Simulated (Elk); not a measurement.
**Which kernel shows the exciton? All-electron spectra of MgTe (F-43m)**

Aim: the absorption spectrum of MgTe (F-43m) from independent particles, RPA, two TDDFT kernels and the Bethe-Salpeter equation.

Program: Elk 11.2.3 (patched build). Level of theory: PBE with a scissors shift, linear response and BSE, all-electron APW+lo. Results are calculated unless marked as measured.

## 1. Starting point

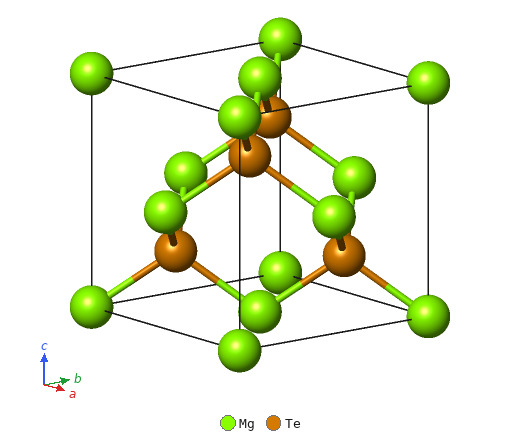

The starting structure, seen from a free direction (magnesium green, tellurium orange). This picture shows the conventional cell, with its axes. Bonds to atoms that aren't drawn are left out. Some periodic images of atoms are drawn too.

The cell and positions are those that the Materials Project relaxed with its own functionals (PBE, PBE+U or r2SCAN), kept fixed. Spin-orbit coupling is left out unless a step names it.

## 2. Ground state

The input, elk.in:

```
tasks
  0

xctype
  20

rgkmax
  8.5

gmaxvr
  18.0

lmaxapw
  10

lmaxo
  8

nxlo
  2

lorbcnd
  .true.

autolinengy
  .true.

tshift
  .false.

ngridk
  6 6 6

swidth
  0.0005

maxscl
  80

sppath
  './'

avec
  0.0000000000 6.1075926123 6.1075926123
  6.1075926123 0.0000000000 6.1075926123
  6.1075926123 6.1075926123 0.0000000000

atoms
  2
  'Mg.in'
  1
  0.0000000000 0.0000000000 0.0000000000
  'Te.in'
  1
  0.7500000000 0.7500000000 0.7500000000
```

Command:

```
$ OMP_NUM_THREADS=4 elk > log
```

Numbers of over 12 decimals in the logs are rounded to 6 here.

The log of the run:

```text
┌─────────────────────────┐
│ Elk code version 11.2.3 │
└─────────────────────────┘

All units are atomic (Hartree, Bohr, etc.)

┌─────────────────────────────────────────────────┐
│ Ground-state run starting from atomic densities │
└─────────────────────────────────────────────────┘

Lattice vectors :
   0.000000000       6.107592612       6.107592612
   6.107592612       0.000000000       6.107592612
   6.107592612       6.107592612       0.000000000

Reciprocal lattice vectors :
 -0.5143749515      0.5143749515      0.5143749515
  0.5143749515     -0.5143749515      0.5143749515
  0.5143749515      0.5143749515     -0.5143749515

Unit cell volume      :    455.6592374
Brillouin zone volume :   0.5443765715

Muffin-tin inner radius fraction :   0.1000000000E-01

Nuclei treated as point charges

Species : 1 (Mg)
 parameters loaded from : Mg.in
 name : magnesium
 nuclear charge    :   -12.00000000
 electronic charge :    12.00000000
 atomic mass :    44305.30466
 muffin-tin radius :    2.200000000
 number of radial points in muffin-tin :    793
 inner part over the whole radius :   0.9941530515E-02
 number on inner part of muffin-tin    :    552
 approximate nuclear radius :   0.5710277704E-04
 number of mesh points to nuclear radius :    241
 atomic positions (lattice), magnetic fields (Cartesian) :
  1 :   0.00000000  0.00000000  0.00000000    0.00000000  0.00000000  0.00000000

Species : 2 (Te)
 parameters loaded from : Te.in
 name : tellurium
 nuclear charge    :   -52.00000000
 electronic charge :    52.00000000
 atomic mass :    232600.5708
 muffin-tin radius :    2.600000000
 number of radial points in muffin-tin :   1193
 inner part over the whole radius :   0.9992174838E-02
 number on inner part of muffin-tin    :    851
 approximate nuclear radius :   0.8944870508E-04
 number of mesh points to nuclear radius :    430
 atomic positions (lattice), magnetic fields (Cartesian) :
  1 :   0.75000000  0.75000000  0.75000000    0.00000000  0.00000000  0.00000000

Total number of atoms per unit cell :    2
Total muffin-tin volume :    118.2244147
 ratio of muffin-tin to unit cell volume :   0.2594579568

Spin treatment :
 spin-unpolarised

Number of Bravais lattice symmetries :   48
Number of crystal symmetries         :   24
Crystal has no inversion symmetry
Complex Hermitian eigensolver will be used

k-point grid :      6     6     6
k-point offset :    0.000000000       0.000000000       0.000000000
k-point set is reduced with full crystal symmetry group
Total number of k-points :       22

Muffin-tin radius times maximum |G+k| :    8.500000000
 using average radius
Maximum |G+k| for APW functions       :    3.541666667
Maximum (1/2)|G+k|²                   :    6.271701389
Maximum |G| for potential and density :    18.00000000
Constant for pseudocharge density :   12
 order of it for each species :   19  19
[...]
sum of occupied eigenvalues :     -4244.6611510117
 electron kinetic            :      7389.1434930331
 core electron kinetic       :      7155.5331026089
 Coulomb                     :     -14194.114303138
 Coulomb potential           :     -11375.345308539
 nuclear-nuclear             :     -575.45190757143
 electron-nuclear            :     -15869.777312241
 Hartree                     :      2251.1149166749
 Madelung                    :     -8506.4416488681
 xc potential                :     -258.45933550590
 exchange                    :     -189.45304531078
 correlation                 :     -3.249333
 electron entropic           :    -0.10208405379445E-11
 total energy                :     -6997.6731882708

Difference between fixed linearisation and Fermi energies (dlefe) :  -0.1367851265

Density of states at Fermi energy :   0.1998661264E-06
 (states/Hartree/unit cell)

Estimated indirect band gap :   0.1017790992
 from k-point 1 to k-point 1
Estimated direct band gap   :   0.1017790992
 at k-point 1

Charges :
 core                        :    38.00000000
 valence                     :    26.00000000
 interstitial                :    3.382985101
 muffin-tins (core leakage)
  species : 1 (Mg)
   atom 1                    :    10.41838076     ( -0.9828258607E-07)
  species : 2 (Te)
   atom 1                    :    50.19863414     (  0.4056744153E-03)
 total in muffin-tins        :    60.61701490
 total calculated charge     :    63.99962147
 total charge                :    64.00000000
 error                       :   0.3785339594E-03

[... loops left out ...]

┌──────────────────┐
│ Loop number : 15 │
└──────────────────┘

Energies :
 Fermi                       :     0.83809030387317E-01
 sum of occupied eigenvalues :     -4238.4410750029
 electron kinetic            :      7388.5075783774
 core electron kinetic       :      7155.0592554862
 Coulomb                     :     -14193.162991579
 Coulomb potential           :     -11375.727341776
 nuclear-nuclear             :     -575.45190757143
 electron-nuclear            :     -15867.232967440
 Hartree                     :      2249.5218834326
 Madelung                    :     -8505.2993206914
 xc potential                :     -251.22131160472
 exchange                    :     -189.40396695610
 correlation                 :     -3.249403
 electron entropic           :    -0.10219395444387E-11
 total energy                :     -6997.3087828488

Difference between fixed linearisation and Fermi energies (dlefe) :  -0.1388373788

Density of states at Fermi energy :   0.1998676782E-06
 (states/Hartree/unit cell)

Estimated indirect band gap :   0.8877710293E-01
 from k-point 1 to k-point 1
Estimated direct band gap   :   0.8877710293E-01
 at k-point 1

Charges :
 core                        :    38.00000000
 valence                     :    26.00000000
 interstitial                :    3.445769038
 muffin-tins (core leakage)
  species : 1 (Mg)
   atom 1                    :    10.45344556     ( -0.9828258740E-07)
  species : 2 (Te)
   atom 1                    :    50.10078541     (  0.4047556037E-03)
 total in muffin-tins        :    60.55423096
 total calculated charge     :    63.99961629
 total charge                :    64.00000000
 error                       :   0.3837115388E-03

┌──────────────────────────────┐
│ Self-consistent loop stopped │
└──────────────────────────────┘

Warning : core states of species 2 leak from the muffin-tin :   0.4047556037E-03

Wrote STATE.OUT
```

It took 26 s on 4 threads of Arm Neoverse V1, shared host; peak memory 0.2 GiB; 83 s of CPU time.

Gap 2.42 eV, least direct gap 2.42 eV on this mesh.

## 3. TB09 potential

The TB09 potential is fitted to give wider gaps than a GGA at the cost of a density functional; the difference of the two least direct gaps sets the scissors shift.

Changes to elk.in since step 2:

```diff
@@ -4,3 +4,3 @@
 xctype
-  20
+  100 208 12
 
@@ -18,9 +18,3 @@
 
-nxlo
-  2
-
 lorbcnd
-  .true.
-
-autolinengy
   .true.
@@ -37,3 +31,12 @@
 maxscl
-  80
+  35
+
+mixtype
+  3
+
+epspot
+  1.e-5
+
+epsengy
+  1.0
```

Command:

```
$ OMP_NUM_THREADS=4 elk > log
```

The log of the run:

```text
┌─────────────────────────┐
│ Elk code version 11.2.3 │
└─────────────────────────┘

All units are atomic (Hartree, Bohr, etc.)

┌─────────────────────────────────────────────────┐
│ Ground-state run starting from atomic densities │
└─────────────────────────────────────────────────┘

Lattice vectors :
   0.000000000       6.107592612       6.107592612
   6.107592612       0.000000000       6.107592612
   6.107592612       6.107592612       0.000000000

Reciprocal lattice vectors :
 -0.5143749515      0.5143749515      0.5143749515
[...]
muffin-tins (core leakage)
  species : 1 (Mg)
   atom 1                    :    10.39906050     ( -0.9828258518E-07)
  species : 2 (Te)
   atom 1                    :    50.18626217     (  0.3905704352E-03)
 total in muffin-tins        :    60.58532266
 total calculated charge     :    63.99963264
 total charge                :    64.00000000
 error                       :   0.3673627795E-03

Tran-Blaha '09 constant c :    1.193935224

┌──────────────────────────────┐
│ Self-consistent loop stopped │
└──────────────────────────────┘

Warning : core states of species 2 leak from the muffin-tin :   0.3905704352E-03

Wrote STATE.OUT
[key lines of the parts left out:]
total energy                :     -6804.4579990429
```

Wall time 89 s (4 threads); peak memory 0.24 GiB.

Gap 3.53 eV, least direct gap 3.53 eV on this mesh. The potential's own target was not met, but the gap had settled. The shift taken is 1.115 eV.

## 4. Shifted mesh for spectra

Spectra converge faster on a mesh shifted off the symmetry points, so the states are solved again there.

Changes to elk.in since step 3:

```diff
@@ -4,3 +4,3 @@
 xctype
-  100 208 12
+  20
 
@@ -18,3 +18,9 @@
 
+nxlo
+  2
+
 lorbcnd
+  .true.
+
+autolinengy
   .true.
@@ -25,3 +31,3 @@
 ngridk
-  6 6 6
+  4 4 4
 
@@ -31,12 +37,9 @@
 maxscl
-  35
+  80
 
-mixtype
-  3
+vkloff
+  0.05 0.15 0.25
 
-epspot
-  1.e-5
-
-epsengy
-  1.0
+nempty
+  10
```

Command:

```
$ OMP_NUM_THREADS=4 elk > log
```

The log of the run:

```text
┌─────────────────────────┐
│ Elk code version 11.2.3 │
└─────────────────────────┘

All units are atomic (Hartree, Bohr, etc.)

┌─────────────────────────────────────────────────┐
│ Ground-state run starting from atomic densities │
└─────────────────────────────────────────────────┘

Lattice vectors :
   0.000000000       6.107592612       6.107592612
   6.107592612       0.000000000       6.107592612
   6.107592612       6.107592612       0.000000000

Reciprocal lattice vectors :
 -0.5143749515      0.5143749515      0.5143749515
[...]
interstitial                :    3.443659419
 muffin-tins (core leakage)
  species : 1 (Mg)
   atom 1                    :    10.45277361     ( -0.9828259051E-07)
  species : 2 (Te)
   atom 1                    :    50.10356697     (  0.4048616173E-03)
 total in muffin-tins        :    60.55634058
 total calculated charge     :    63.99960937
 total charge                :    64.00000000
 error                       :   0.3906257359E-03

┌──────────────────────────────┐
│ Self-consistent loop stopped │
└──────────────────────────────┘

Warning : core states of species 2 leak from the muffin-tin :   0.4048616173E-03

Wrote STATE.OUT
[key lines of the parts left out:]
total energy                :     -6997.3082448007
```

It took 64 s on 4 threads; peak memory 0.22 GiB; 4 min of CPU time.

Gap 2.61 eV, least direct gap 2.61 eV on this mesh.

## 5. Independent particles

The simplest spectrum: a sum over transitions, no local fields.

Changes to elk.in since step 4:

```diff
@@ -1,3 +1,4 @@
 tasks
-  0
+  120
+  121
 
@@ -33,8 +34,2 @@
 
-swidth
-  0.0005
-
-maxscl
-  80
-
 vkloff
@@ -44,2 +39,20 @@
   10
+
+swidth
+  0.00551
+
+scissor
+  0.04099
+
+gmaxrf
+  2.5
+
+wplot
+  250 100 0
+  0.0 0.4605
+
+optcomp
+  1 1
+  2 2
+  3 3
```

Command:

```
$ OMP_NUM_THREADS=4 elk > log
```

The log of the run:

```text
┌─────────────────────────────────┐
│ Elk code version 11.2.3 started │
└─────────────────────────────────┘

Info(readinput): the functional depends on the density's gradient
 muffin-tin radial points multiplied by    2.00000
 (not where nrmtscf is given)

┌────────────────────┐
│ Current task : 120 │
└────────────────────┘

Info(genpmat): 1 of 64 k-points
Info(genpmat): 4 of 64 k-points
[... further progress lines ...]

Info(writepmat):
 momentum matrix elements written to file PMAT.OUT

┌────────────────────┐
│ Current task : 121 │
└────────────────────┘
Info(dielectric): 2 of 64 k-points
Info(dielectric): 1 of 64 k-points
[... further progress lines ...]

Info(dielectric):
 dielectric tensor written to EPSILON_ij.OUT
 optical conductivity written to SIGMA_ij.OUT
 for components
  i = 1, j = 1
  i = 2, j = 2
  i = 3, j = 3

┌──────────────────┐
│ Elk code stopped │
└──────────────────┘
```

The job ended after 2 s (4 threads; peak memory 0.16 GiB).

ε(0) = 5.53, tallest peak 22.6 at 5.81 eV.

## 6. RPA with local fields

Local fields come in through the Hartree kernel.

Changes to elk.in since step 5:

```diff
@@ -1,4 +1,3 @@
 tasks
-  120
-  121
+  320
 
@@ -47,3 +46,3 @@
 gmaxrf
-  2.5
+  1.5
 
@@ -57,2 +56,5 @@
   3 3
+
+fxctype
+  1
```

Command:

```
$ OMP_NUM_THREADS=4 elk > log
```

The log of the run:

```text
┌─────────────────────────────────┐
│ Elk code version 11.2.3 started │
└─────────────────────────────────┘

Info(readinput): the functional depends on the density's gradient
 muffin-tin radial points multiplied by    2.00000
 (not where nrmtscf is given)

┌────────────────────┐
│ Current task : 320 │
└────────────────────┘
Info(tddftlr): 1 of 64 k-points
Info(tddftlr): 2 of 64 k-points
[... further progress lines ...]

Info(tddftlr):
 Dielectric tensor written to EPSILON_TDDFT_ij.OUT
 Inverse written to EPSINV_TDDFT_ij.OUT
 Macroscopic part written to EPSM_TDDFT_ij.OUT
 for components
  i = 1, j = 1
  i = 2, j = 2
  i = 3, j = 3

 Faraday angle parameters Δδ and Δβ written to FARADAY.OUT
 MOKE Kerr angle written to KERR_TDDFT.OUT
 Magnetic linear dichroism (MLD) spectrum written to MLD.OUT

 Note that the q-vector is zero and therefore the head of the
 tensor is a 3 × 3 matrix and the wings are 3 × ngrf matrices

┌──────────────────┐
│ Elk code stopped │
└──────────────────┘
```

Wall time 7 s (4 threads); peak memory 0.17 GiB.

ε(0) = 4.79, tallest peak 17.5 at 5.86 eV.

## 7. Bootstrap kernel

The bootstrap kernel is long-ranged and tied to the screening, and can bind an exciton.

Changes to elk.in since step 6:

```diff
@@ -58,3 +58,3 @@
 fxctype
-  1
+  210
```

Command:

```
$ OMP_NUM_THREADS=4 elk > log
```

The log of the run:

```text
┌─────────────────────────────────┐
│ Elk code version 11.2.3 started │
└─────────────────────────────────┘

Info(readinput): the functional depends on the density's gradient
 muffin-tin radial points multiplied by    2.00000
 (not where nrmtscf is given)

┌────────────────────┐
│ Current task : 320 │
└────────────────────┘
Info(tddftlr): 1 of 64 k-points
Info(tddftlr): 2 of 64 k-points
[... further progress lines ...]
Info(tddftlr): done 10 bootstrap iterations
 head of matrix v⁻¹⸍² f_xc v⁻¹⸍² :   0.1507466717
  multiplied by -4π gives α :   -1.894338546

Info(tddftlr):
 Dielectric tensor written to EPSILON_TDDFT_ij.OUT
 Inverse written to EPSINV_TDDFT_ij.OUT
 Macroscopic part written to EPSM_TDDFT_ij.OUT
 for components
  i = 1, j = 1
  i = 2, j = 2
  i = 3, j = 3

 Faraday angle parameters Δδ and Δβ written to FARADAY.OUT
 MOKE Kerr angle written to KERR_TDDFT.OUT
 Magnetic linear dichroism (MLD) spectrum written to MLD.OUT

 Note that the q-vector is zero and therefore the head of the
 tensor is a 3 × 3 matrix and the wings are 3 × ngrf matrices

┌──────────────────┐
│ Elk code stopped │
└──────────────────┘
```

Run time: 7.1 s. Hardware: 4 threads; peak memory 0.17 GiB; 26 s of CPU time.

ε(0) = 5.37, tallest peak 18.5 at 4.81 eV.

## 8. Adiabatic LDA kernel

A local kernel lacks the 1/q² term that binds excitons in a solid.

Changes to elk.in since step 7:

```diff
@@ -58,3 +58,3 @@
 fxctype
-  210
+  3
```

Command:

```
$ OMP_NUM_THREADS=4 elk > log
```

The log of the run:

```text
┌─────────────────────────────────┐
│ Elk code version 11.2.3 started │
└─────────────────────────────────┘

Info(readinput): the functional depends on the density's gradient
 muffin-tin radial points multiplied by    2.00000
 (not where nrmtscf is given)

┌────────────────────┐
│ Current task : 320 │
└────────────────────┘
Info(tddftlr): 1 of 64 k-points
Info(tddftlr): 2 of 64 k-points
[... further progress lines ...]

Info(tddftlr):
 Dielectric tensor written to EPSILON_TDDFT_ij.OUT
 Inverse written to EPSINV_TDDFT_ij.OUT
 Macroscopic part written to EPSM_TDDFT_ij.OUT
 for components
  i = 1, j = 1
  i = 2, j = 2
  i = 3, j = 3

 Faraday angle parameters Δδ and Δβ written to FARADAY.OUT
 MOKE Kerr angle written to KERR_TDDFT.OUT
 Magnetic linear dichroism (MLD) spectrum written to MLD.OUT

 Note that the q-vector is zero and therefore the head of the
 tensor is a 3 × 3 matrix and the wings are 3 × ngrf matrices

┌──────────────────┐
│ Elk code stopped │
└──────────────────┘
```

The job ended after 9.7 s (4 threads; peak memory 0.17 GiB; 29 s of CPU time).

ε(0) = 5.08, tallest peak 18.2 at 5.81 eV.

## 9. Inverse dielectric matrix

The static inverse dielectric matrix screens the electron-hole attraction in the next steps.

Changes to elk.in since step 8:

```diff
@@ -1,3 +1,3 @@
 tasks
-  320
+  180
 
@@ -46,3 +46,3 @@
 gmaxrf
-  1.5
+  2.5
 
@@ -56,5 +56,2 @@
   3 3
-
-fxctype
-  3
```

Command:

```
$ OMP_NUM_THREADS=4 elk > log
```

The log of the run:

```text
┌─────────────────────────────────┐
│ Elk code version 11.2.3 started │
└─────────────────────────────────┘

Info(readinput): the functional depends on the density's gradient
 muffin-tin radial points multiplied by    2.00000
 (not where nrmtscf is given)

┌────────────────────┐
│ Current task : 180 │
└────────────────────┘

Info(epsinv): 1 of 10 q-points
Info(epsinv): 2 of 10 q-points
[... further progress lines ...]

Info(writeepsinv):
 inverse RPA dielectric function, ϵ⁻¹(G,G',q,w), written to EPSINV.OUT

┌──────────────────┐
│ Elk code stopped │
└──────────────────┘
```

The job ended after 2 min (4 threads; peak memory 0.17 GiB).

## 10. BSE

Light makes an electron and a hole together. The Bethe-Salpeter equation adds their screened attraction and their exchange, in a window of bands around the gap.

Changes to elk.in since step 9:

```diff
@@ -1,3 +1,5 @@
 tasks
-  180
+  185
+  186
+  187
 
@@ -57,2 +59,8 @@
 
+nvbse
+  3
+
+ncbse
+  3
+
 sppath
```

Command:

```
$ OMP_NUM_THREADS=4 elk > log
```

The log of the run:

```text
┌─────────────────────────────────┐
│ Elk code version 11.2.3 started │
└─────────────────────────────────┘

Info(readinput): the functional depends on the density's gradient
 muffin-tin radial points multiplied by    2.00000
 (not where nrmtscf is given)

┌────────────────────┐
│ Current task : 185 │
└────────────────────┘

Info(writehmlbse): setting up BSE Hamiltonian matrix
Info(hmlxbse): 1 of 64 k-points
Info(hmlxbse): 3 of 64 k-points
[... further progress lines ...]

Info(writehmlbse): BSE Hamiltonian matrix written to HMLBSE.OUT

┌────────────────────┐
│ Current task : 186 │
└────────────────────┘
Info(writeevbse): diagonalising the BSE Hamiltonian matrix

Info(writeevbse):
 BSE eigenvectors and eigenvalues written to EVBSE.OUT
 BSE eigenvalues written to EIGVAL_BSE.OUT

┌────────────────────┐
│ Current task : 187 │
└────────────────────┘

Info(dielectric_bse):
 dielectric tensor written to EPSILON_BSE_ij.OUT
 for components
  i = 1, j = 1
  i = 2, j = 2
  i = 3, j = 3

┌──────────────────┐
│ Elk code stopped │
└──────────────────┘
```

Wall time 51 s (4 threads); peak memory 0.18 GiB.

ε(0) = 5.92, tallest peak 23.8 at 4.16 eV; lowest state 3.243 eV.

The ε₂, BSE has structure finer than the step of the table below, so its rows give means over 0.5 eV, whole bins alone (the curve runs from 0 to 12.5 eV). Peaks (eV: height): 3.26: 7.44, 4.16: 23.8, 5.16: 16.0, 6.62: 6.72.

Broadening 0.15 eV; scissors 1.12 eV from TB09; shifted mesh; transition window only; mean of xx, yy and zz. Limits: finite bands, cutoff and mesh; exciton not shown settled in the k mesh. ε₂, BSE against photon energy; means over each step:

```
photon energy (eV)  ε₂, BSE
               0.5   0.0383
               1.0   0.0844
               1.5    0.151
               2.0    0.270
               2.5    0.584
               3.0     3.03
               3.5     4.97
               4.0     13.3
               4.5     11.2
               5.0     12.1
               5.5     6.81
               6.0     3.26
               6.5     5.53
               7.0     4.01
               7.5     2.65
               8.0     2.08
               8.5     1.41
               9.0    0.846
               9.5    0.384
              10.0    0.224
              10.5    0.126
              11.0   0.0886
              11.5   0.0573
              12.0   0.0416
```

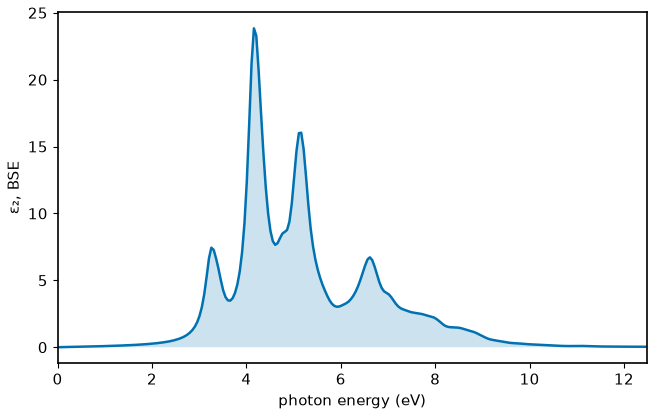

ε₂, BSE, plotted against photon energy.

(Continued in part 2 of 2.)

[Paths, hosts, dates, memory and timing lines, banners, echoed tables and standing remarks are left out of the program output.]

[Logs are printed without paths, hosts, clocks, repeated set-up lines and the standing remarks that a program may print on its own settings, such as how far it seeks lower states.]

[Runs of the session that timed out or met a known fault of the program may be left out.]

[Hosts, paths, dates, database ids (printed as entryN), source tags and the programs' standing remarks are cut or masked in the printed files.]
